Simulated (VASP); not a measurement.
# ZnCdTeO: pressure against volume, fitted and tested on a withheld row

System: ZnCdTeO, 1 Te, 1 Cd, 1 Zn and 1 O in the cell, space group P3m1. It takes the structure of a Materials Project entry for ZnCdSeS (space group 156 there), with some of its atoms replaced by other elements, volume scaled by an estimate. From the study “ZnCdTeO: structure and properties in VASP”.

Method: TPSS with D3; plane waves and PAW (Te, Cd, Zn, O); invented cell; TPSS with D3; plane waves and PAW (Te, Cd, Zn, O); invented cell (VASP 6.6.1). Settings shared by all rows: PAW release PBE 64, 8×8×4 k-mesh, ENCUT 520 eV, ISMEAR -1, SIGMA 0.05 eV. Spin-orbit coupling is left out, and with elements this heavy it would split and shift bands near the Fermi level. The k-sampling is coarse for a metal, so the Fermi level, pressures and the shape of the cell carry errors. All values are for a static lattice at zero temperature.

Each row is one run; the cell is scaled evenly and the fractional positions agree within 0.0002.

The table, with one value held back:

```tsv
volume (Å³/atom)	pressure (GPa)
20.235	4.987
20.665	3.110
21.096	?
21.526	-0.044
21.957	-1.381
22.388	-2.569
22.818	-3.632
```

Q: Fit the rows given and predict the pressure at volume = 21.096 Å³/atom.

**Law.** The bulk modulus is B = −dP/d ln V, and it changes with volume, so the pressure is fitted as a parabola in u = ln(V/21.526). In symbols, P = c0 + c1 u + c2 u², with pressure in GPa.

**Fit.** Least squares on 6 rows gives c0 = -0.044253, c1 = -70.9924 and c2 = 164.521.

```tsv
volume (Å³/atom)	u	computed	fit	computed − fit
20.235	-0.061848	4.987	4.9758	0.0112
20.665	-0.04082	3.110	3.1278	-0.0178
21.526	0	-0.044	-0.0443	0.0003
21.957	0.019824	-1.381	-1.3870	0.0060
22.388	0.039264	-2.569	-2.5780	0.0090
22.818	0.058288	-3.632	-3.6233	-0.0087
```

At V = 21.526, where u = 0, the slope gives B = −dP/d ln V = 71 GPa. The fit crosses zero pressure at u = -6.2e-4, V = 21.51 Å³/atom.

Shape and fractional positions are held, so this modulus can lie above that of a cell free to relax.

**Prediction.** At volume = 21.096 Å³/atom, u = -0.020178, so the law predicts 1.4552 GPa. The computed value is 1.441 GPa, 0.0142 below the prediction (1.0 % of it). The row lies between fitted rows, so this is an interpolation. The miss is 1.4 times the rms residual of the fit, 0.0103.

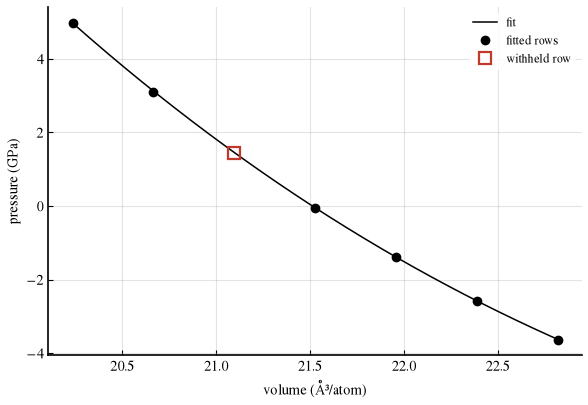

The rows, the fitted law and the withheld row.

Wall times in the study that this comes from, which may hold more runs than are used here (VASP, SCF, TPSS with dispersion, ZnCdTeO, 4 atoms, k-mesh 8×8×4, cutoff 520 eV): 7 runs, 81 to 99 s each, on 2 MPI ranks of Intel Xeon 6975P-C (Granite Rapids), shared host.

[Lines on the potential files, build, host, timing and source positions are cut from VASP's logs without a mark.]

[Logs are printed without paths, hosts, clocks, repeated set-up lines and the standing remarks that a program may print on its own settings, such as how far it seeks lower states.]

[Hosts, paths, dates, database ids (printed as entryN), source tags and the programs' standing remarks are cut or masked in the printed files.]

[A measured line is paired with the nearest computed mode of its activity, which favours agreement.]

[In band tables of VASP the shares of atoms and orbitals are scaled to a sum of 1 inside the atoms' spheres.]
